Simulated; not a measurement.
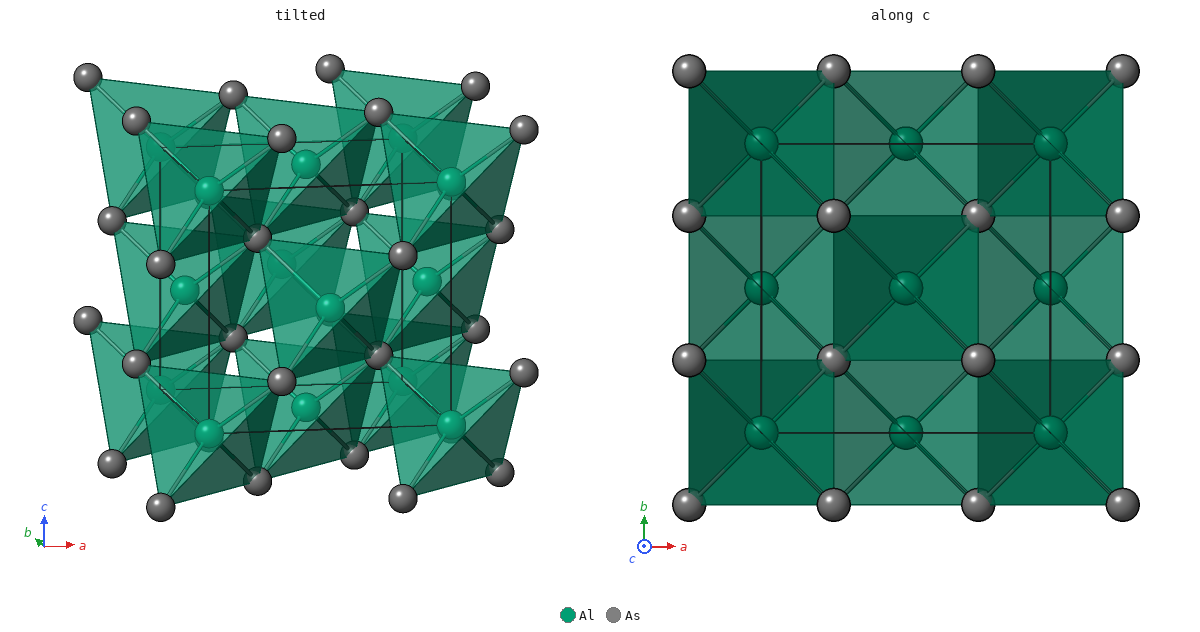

We look at a polyhedral model of the crystal slightly off an axis and along the c axis. The frame is the conventional unit cell; atoms at its boundary are shown with their periodic copies. Some neighbours outside the box are added. Cell: a = 5.772 Å, b = 5.772 Å, c = 5.772 Å, α = 90.00°, β = 90.00°, γ = 90.00°.

State composition, symmetry and coordination.

It has the composition AlAs. It is face-centred cubic, space group F-43m (No. 216). In terms of structure types, this is zinc blende (sphalerite type). In the cell are 4 Al, 4 As, which makes 4 formula units. The polyhedra are AlAs4 tetrahedra; they share corners. Al is linked to four As in a tetrahedral arrangement at about 2.5 Å. Each As atom has four Al in a tetrahedral arrangement at about 2.5 Å around it. The bonds build a three-dimensional framework.

Source of the structure: a structure as deposited in the Crystallography Open Database. The cell was then strained or its atoms displaced on purpose. The atoms were relaxed in a fixed cell with DFT, PBE, plane-wave PAW, scalar-relativistic, frozen cores.

The run behind this (2 atoms in its input) took 28 s of wall time on one thread of Intel Xeon at 2.5 GHz (Skylake/Cascade Lake), with a peak memory of 0.41 GiB. The command was `dft run input.yaml --threads 1 --pin off --max-ram 3072MiB --backend cpu --events-out ev --progress --plain --runs-dir out`. The host was shared, and the program was a development build.
